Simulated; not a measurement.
# Sr5Ti2N6: field-gradient calculation (part 1 of 2)

- system: Sr5Ti2N6 (C2/c, 26 atoms in the cell)
- method: DFT, PBE, plane waves, PAW, no spin polarisation

The structure derives from a Materials Project entry. Figures and captions count atoms from 1; the log counts them from 0 in places.

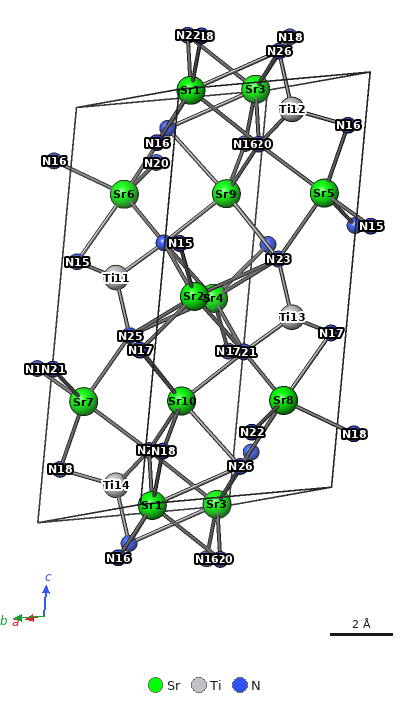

Fig. 1: The input geometry (ball-and-stick view of the cell of the calculation, seen at an oblique angle; bonded neighbours outside the cell are drawn too; atoms are numbered from 1 in the order of the input).

Input file:
```yaml
crystal:
  lattice:
    - [5.3026952782, -3.4264423635, 0.0]
    - [5.3026952782, 3.4264423635, 0.0]
    - [-2.8280562285, 0.0, 13.2985944992]
  atoms:
    - { symbol: Sr, position: [0.30161415, 0.77651634, 0.0015915] }
    - { symbol: Sr, position: [0.22348366, 0.69838585, 0.4984085] }
    - { symbol: Sr, position: [0.69838585, 0.22348366, 0.9984085] }
    - { symbol: Sr, position: [0.77651634, 0.30161415, 0.5015915] }
    - { symbol: Sr, position: [0.2772989, 0.03464709, 0.72192028] }
    - { symbol: Sr, position: [0.96535291, 0.7227011, 0.77807972] }
    - { symbol: Sr, position: [0.7227011, 0.96535291, 0.27807972] }
    - { symbol: Sr, position: [0.03464709, 0.2772989, 0.22192028] }
    - { symbol: Sr, position: [0.64408287, 0.35591713, 0.75] }
    - { symbol: Sr, position: [0.35591713, 0.64408287, 0.25] }
    - { symbol: Ti, position: [0.6674148, 0.88439274, 0.57117399] }
    - { symbol: Ti, position: [0.11560726, 0.3325852, 0.92882601] }
    - { symbol: Ti, position: [0.3325852, 0.11560726, 0.42882601] }
    - { symbol: Ti, position: [0.88439274, 0.6674148, 0.07117399] }
    - { symbol: "N", position: [0.93081716, 0.95817397, 0.62378901] }
    - { symbol: "N", position: [0.04182603, 0.06918284, 0.87621099] }
    - { symbol: "N", position: [0.06918284, 0.04182603, 0.37621099] }
    - { symbol: "N", position: [0.95817397, 0.93081716, 0.12378901] }
    - { symbol: "N", position: [0.62296824, 0.67227686, 0.643943] }
    - { symbol: "N", position: [0.32772314, 0.37703176, 0.856057] }
    - { symbol: "N", position: [0.37703176, 0.32772314, 0.356057] }
    - { symbol: "N", position: [0.67227686, 0.62296824, 0.143943] }
    - { symbol: "N", position: [0.39447483, 0.18247241, 0.57443085] }
    - { symbol: "N", position: [0.81752759, 0.60552517, 0.92556915] }
    - { symbol: "N", position: [0.60552517, 0.81752759, 0.42556915] }
    - { symbol: "N", position: [0.18247241, 0.39447483, 0.07443085] }
kpoints:
  mp_grid: { grid: [5, 5, 2] }
scf:
  occupations: { method: fermi_dirac, width: 0.02 }
hamiltonian:
  xc: pbe
  pseudopotentials: { kind: paw }
output:
  forces: true
  stress: true
  populations: true
  efg:
    quadrupole_moments_barn: { Sr: 0.305, Ti: 0.247, "N": 0.02044 }
    contact_densities: true
basis:
  ecutwfc: "25.7 Ry"
```

Machine: 2 threads of Arm Neoverse V1, 24 GiB of memory available, shared host.

Launch command:
```bash
dft run input.yaml --threads 2 --pin off --max-ram 5120MiB --backend cpu --events-out ev --progress --plain --runs-dir out
```

Output:
```
Warning: basis.ecutwfc = 349.6663132609458 eV is below the records' recommended 420 eV, and the density's cutoff is lower with it unless basis.ecutrho_ratio is high enough to keep the records' density cutoff: compare with a run at a higher cutoff
Sr: output.efg is read without spin–orbit coupling, which moves field gradients at and beside such atoms by some per cent and up to a factor of two; PAW files take it under magnetization.noncollinear and magnetization.spin_orbit
Engine: dft, aarch64-unknown-linux-gnu
Pseudopotentials: kind: paw
Pseudopotential: Sr, paw, valence charge 10, recommended cutoff 420 eV (normal), Sr.paw
Pseudopotential: Ti, paw, valence charge 12, recommended cutoff 420 eV (normal), Ti.paw
Pseudopotential: N, paw, valence charge 5, recommended cutoff 420 eV (normal), N.paw
Functional definition: PBE
  parameter kappa = 0.804
  parameter beta = 0.06672455060314922
  exchange = pbe_x(kappa = kappa, mu = beta*pi^2/3)
  correlation = pbe_c(beta = beta)
Crystal: 26 atoms, lattice volume = 483.254 Å³
Basis set: ecut = 349.6663132609458 eV, 7221 PW (Γ), exchange–correlation on 80×80×180 points (8 copies of the dense FFT grid, shifted against one another)
Bands: 130, of which v1, the nominal top of the filled ones, is band 104 counted from 1 (103 counted from 0)
Symmetry: 4 space group operations
Space group: C2/c (ITA 15), of the structure as read, at distance tolerance 7.8e-5 Å
k-points: 18 of 50
Non-local potential: Sr, projectors of the file, l = 0: 3, l = 1: 2, l = 2: 2
Non-local potential: Ti, projectors of the file, l = 0: 3, l = 1: 2, l = 2: 3, l = 3: 1
Non-local potential: N, projectors of the file, l = 0: 2, l = 1: 2, l = 2: 1
PAW form: soft (Blöchl's): semilocal exchange-correlation on the pseudo side does not see the compensation charge
PAW one-centre angular grid: Sr, 110 points (default); XC on 64 Gauss nodes
PAW one-centre angular grid: Ti, 590 points (default); XC on 64 Gauss nodes
PAW one-centre angular grid: N, 110 points (default); XC on 64 Gauss nodes
Initial density: superposition of atomic densities (neutral atoms: chi_scale 0, normalization atom), corrected by the library's trained network
Initial wavefunctions: pseudopotential atomic-orbital guess
Functional: x = pbe(κ = 0.804, μ = 0.2195149727645171), c = pbe(β = 0.06672455060314922)
SCF iter   1: F=—  HF=-50075.654883 eV  |F-HF|=—  |Δ(HF+E_count)|=         —  Δρ=4.29e-3  dr2=1.01e-1  ethr=1.77e-3  ⟨swp⟩=8.3  Hψ=11900  notcnv=0  defer=86
preconditioner: auto → Resta (q_TF=auto, 2.371 Å⁻¹)  ε∞=4.0  [insulator: Δε(μ)=1.679 eV  Ē_g=12.270 eV  σ=0.020 eV  W_gap=1.00  n_scr=114 (ndim 8)  ℏωp=21.1 eV  f_vac=0.034  D(μ)=0.00/eV (n_scr^D=0)  ε∞_Penn≈4.0]
SCF iter   2: F=—  HF=-50075.651125 eV  |F-HF|=—  |Δ(HF+E_count)|=   3.76e-3  Δρ=2.44e-3  dr2=2.48e-2  ethr=4.84e-5  ⟨swp⟩=3.0  Hψ=3595  notcnv=0  defer=342
SCF iter   3: F=—  HF=-50075.652489 eV  |F-HF|=—  |Δ(HF+E_count)|=   1.36e-3  Δρ=1.37e-3  dr2=1.23e-2  ethr=1.19e-5  ⟨swp⟩=2.0  Hψ=2916  notcnv=0  defer=342
SCF iter   4: F=—  HF=-50075.652369 eV  |F-HF|=—  |Δ(HF+E_count)|=   1.20e-4  Δρ=5.89e-4  dr2=2.17e-3  ethr=5.94e-6  ⟨swp⟩=2.0  Hψ=2952  notcnv=0  defer=342
SCF iter   5: F=—  HF=-50075.652291 eV  |F-HF|=—  |Δ(HF+E_count)|=   7.81e-5  Δρ=2.38e-4  dr2=3.14e-4  ethr=1.04e-6  ⟨swp⟩=2.0  Hψ=2862  notcnv=0  defer=342
SCF iter   6: F=—  HF=-50075.652311 eV  |F-HF|=—  |Δ(HF+E_count)|=   1.99e-5  Δρ=1.02e-4  dr2=5.17e-5  ethr=1.51e-7  ⟨swp⟩=2.0  Hψ=2862  notcnv=0  defer=342
SCF iter   7: F=—  HF=-50075.652387 eV  |F-HF|=—  |Δ(HF+E_count)|=   7.62e-5  Δρ=2.74e-5  dr2=4.56e-6  ethr=2.48e-8  ⟨swp⟩=2.0  Hψ=3235  notcnv=0  defer=342
SCF iter   8: F=—  HF=-50075.652391 eV  |F-HF|=—  |Δ(HF+E_count)|=   4.19e-6  Δρ=7.28e-6  dr2=4.32e-7  ethr=2.19e-9  ⟨swp⟩=2.0  Hψ=3402  notcnv=0  defer=342
SCF iter   9: F=-50075.652391 eV  HF=-50075.652391 eV  |F-HF|=1.41e-8  |Δ(HF+E_count)|=   1.59e-7  Δρ=2.38e-6  dr2=3.32e-8  ethr=4.81e-11  ⟨swp⟩=13.2  Hψ=12728  notcnv=0
SCF 1 converged in 9 iterations: F = -50075.652391 eV  dr2 = 3.32e-8
  greatest PAW one-centre occupation: 0.999 electrons in one spin orbital (limit 2), on the Ti atom at site 13 (counted from 0), in its partial waves of l = 0
```

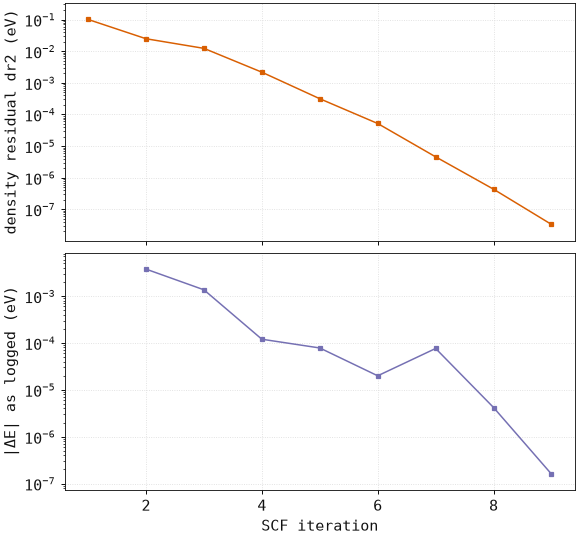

Fig. 2: Convergence of the self-consistent field: density residual dr2 and size of the energy change against the SCF iteration. The residual falls at every step.

```
SCF converged after 9 iterations
Free energy (F): -50075.652391 eV
Harris-Foulkes:  -50075.652391 eV  (|F-HF|=1.41e-8)
Internal energy: -50075.652391 eV  (E = F + TS)
E sigma→0 (E₀):  -50075.652391 eV
Fermi energy:    8.971111 eV
--- Per-component energies (eV) ---
  E_band       = -1515.210938
  E_kinetic    = 5120.415644
  E_local      = -14572.275260  (includes V_loc(G=0)·N_el)
  E_nonlocal   = 2581.832085
  E_hartree    = 4853.930131
  E_xc         = -2860.428386
  E_vxc        = -3045.808543  (∫ρ·V_xc dr)
  E_paw        = -32653.900447  (= ΣΔE_a)
  E_vpaw       = -1307.231717  (= ΣTr[D̂ρ^β])
  E_aug_tail   = 0.003844  (compensation charges beyond the density's cutoff)
  E_ewald      = -12545.230002
  E_smearing   = -0.000000  (= −TS)
  E_closure    = -0.000000  (closes the sum)
  Σ components = -50075.652391   (vs F -50075.652391, Δ=0.00e0)
--- Forces (eV/Å), atoms counted from 1 ---
  atom   1  Sr     0.03432662     0.03555402    -0.00216094
  atom   2  Sr    -0.03432662     0.03555402     0.00216094
  atom   3  Sr    -0.03432662    -0.03555402     0.00216094
  atom   4  Sr     0.03432662    -0.03555402    -0.00216094
  atom   5  Sr     0.01825733     0.00156018    -0.01863801
  atom   6  Sr    -0.01825733     0.00156018     0.01863801
  atom   7  Sr    -0.01825733    -0.00156018     0.01863801
  atom   8  Sr     0.01825733    -0.00156018    -0.01863801
  atom   9  Sr     0.00000000     0.02572134    -0.00000000
  atom  10  Sr     0.00000000    -0.02572134     0.00000000
  atom  11  Ti    -0.01110420    -0.01996989    -0.04097518
  atom  12  Ti     0.01110420    -0.01996989     0.04097518
  atom  13  Ti     0.01110420     0.01996989     0.04097518
  atom  14  Ti    -0.01110420     0.01996989    -0.04097518
  atom  15  N      0.07373923    -0.03728491     0.03041556
  atom  16  N     -0.07373923    -0.03728491    -0.03041556
  atom  17  N     -0.07373923     0.03728491    -0.03041556
  atom  18  N      0.07373923     0.03728491     0.03041556
  atom  19  N     -0.05332111    -0.01219018     0.05663345
  atom  20  N      0.05332111    -0.01219018    -0.05663345
  atom  21  N      0.05332111     0.01219018    -0.05663345
  atom  22  N     -0.05332111     0.01219018     0.05663345
  atom  23  N     -0.01051790    -0.00467007     0.00672311
  atom  24  N      0.01051790    -0.00467007    -0.00672311
  atom  25  N      0.01051790     0.00467007    -0.00672311
  atom  26  N     -0.01051790     0.00467007     0.00672311
  max |Σ_I F_I| component: 4.16e-17 eV/Å
--- Stress (GPa, compression-positive) ---
        0.815775      -0.000000       0.004163
       -0.000000       0.681136      -0.000000
        0.004163      -0.000000       0.693264
  P = ⅓ Tr σ = 0.7301 GPa (7.301 kbar)
--- PAW observables at the nuclei: V_zz in 10²¹ V/m², potentials from the cell's mean, atoms counted from 1 ---
  atom   1  Sr V_zz =    -7.351581   η = 0.8764   by run symmetry: allowed   C_q = -54.2169 MHz
            electrostatic potential = -5509.471219 V   contact ρ = 401068.155633 e/Å³
  atom   2  Sr V_zz =    -7.351581   η = 0.8764   by run symmetry: allowed   C_q = -54.2169 MHz
            electrostatic potential = -5509.471219 V   contact ρ = 401068.155633 e/Å³
  atom   3  Sr V_zz =    -7.351581   η = 0.8764   by run symmetry: allowed   C_q = -54.2169 MHz
            electrostatic potential = -5509.471219 V   contact ρ = 401068.155633 e/Å³
  atom   4  Sr V_zz =    -7.351581   η = 0.8764   by run symmetry: allowed   C_q = -54.2169 MHz
            electrostatic potential = -5509.471219 V   contact ρ = 401068.155633 e/Å³
  atom   5  Sr V_zz =   +10.994855   η = 0.4917   by run symmetry: allowed   C_q = +81.0856 MHz
            electrostatic potential = -5510.100530 V   contact ρ = 401068.802218 e/Å³
  atom   6  Sr V_zz =   +10.994855   η = 0.4917   by run symmetry: allowed   C_q = +81.0856 MHz
            electrostatic potential = -5510.100530 V   contact ρ = 401068.802218 e/Å³
  atom   7  Sr V_zz =   +10.994855   η = 0.4917   by run symmetry: allowed   C_q = +81.0856 MHz
            electrostatic potential = -5510.100530 V   contact ρ = 401068.802218 e/Å³
  atom   8  Sr V_zz =   +10.994855   η = 0.4917   by run symmetry: allowed   C_q = +81.0856 MHz
            electrostatic potential = -5510.100530 V   contact ρ = 401068.802218 e/Å³
  atom   9  Sr V_zz =    -4.661303   η = 0.0442   by run symmetry: allowed   C_q = -34.3765 MHz
            electrostatic potential = -5509.602927 V   contact ρ = 401068.291348 e/Å³
  atom  10  Sr V_zz =    -4.661303   η = 0.0442   by run symmetry: allowed   C_q = -34.3765 MHz
            electrostatic potential = -5509.602927 V   contact ρ = 401068.291348 e/Å³
  atom  11  Ti V_zz =    +6.609264   η = 0.3111   by run symmetry: allowed   C_q = +39.4734 MHz
            electrostatic potential = -2528.577699 V   contact ρ = 56791.727687 e/Å³
  atom  12  Ti V_zz =    +6.609264   η = 0.3111   by run symmetry: allowed   C_q = +39.4734 MHz
            electrostatic potential = -2528.577699 V   contact ρ = 56791.727687 e/Å³
  atom  13  Ti V_zz =    +6.609264   η = 0.3111   by run symmetry: allowed   C_q = +39.4734 MHz
            electrostatic potential = -2528.577699 V   contact ρ = 56791.727687 e/Å³
  atom  14  Ti V_zz =    +6.609264   η = 0.3111   by run symmetry: allowed   C_q = +39.4734 MHz
            electrostatic potential = -2528.577699 V   contact ρ = 56791.727687 e/Å³
  atom  15  N  V_zz =    -2.772854   η = 0.5818   by run symmetry: allowed   C_q = -1.3704 MHz
            electrostatic potential = -516.782148 V   contact ρ = 1416.182265 e/Å³
  atom  16  N  V_zz =    -2.772854   η = 0.5818   by run symmetry: allowed   C_q = -1.3704 MHz
            electrostatic potential = -516.782148 V   contact ρ = 1416.182265 e/Å³
  atom  17  N  V_zz =    -2.772854   η = 0.5818   by run symmetry: allowed   C_q = -1.3704 MHz
            electrostatic potential = -516.782148 V   contact ρ = 1416.182265 e/Å³
  atom  18  N  V_zz =    -2.772854   η = 0.5818   by run symmetry: allowed   C_q = -1.3704 MHz
            electrostatic potential = -516.782148 V   contact ρ = 1416.182265 e/Å³
  atom  19  N  V_zz =    -2.478580   η = 0.3643   by run symmetry: allowed   C_q = -1.2250 MHz
            electrostatic potential = -516.594832 V   contact ρ = 1416.209319 e/Å³
  atom  20  N  V_zz =    -2.478580   η = 0.3643   by run symmetry: allowed   C_q = -1.2250 MHz
            electrostatic potential = -516.594832 V   contact ρ = 1416.209319 e/Å³
  atom  21  N  V_zz =    -2.478580   η = 0.3643   by run symmetry: allowed   C_q = -1.2250 MHz
            electrostatic potential = -516.594832 V   contact ρ = 1416.209319 e/Å³
  atom  22  N  V_zz =    -2.478580   η = 0.3643   by run symmetry: allowed   C_q = -1.2250 MHz
            electrostatic potential = -516.594832 V   contact ρ = 1416.209319 e/Å³
  atom  23  N  V_zz =    -1.426418   η = 0.9195   by run symmetry: allowed   C_q = -0.7050 MHz
```

Time and hardware: the run behind this (26 atoms in its input) took 52 s of wall time on 2 threads of Arm Neoverse V1. The machine was shared, and the program was a development build.
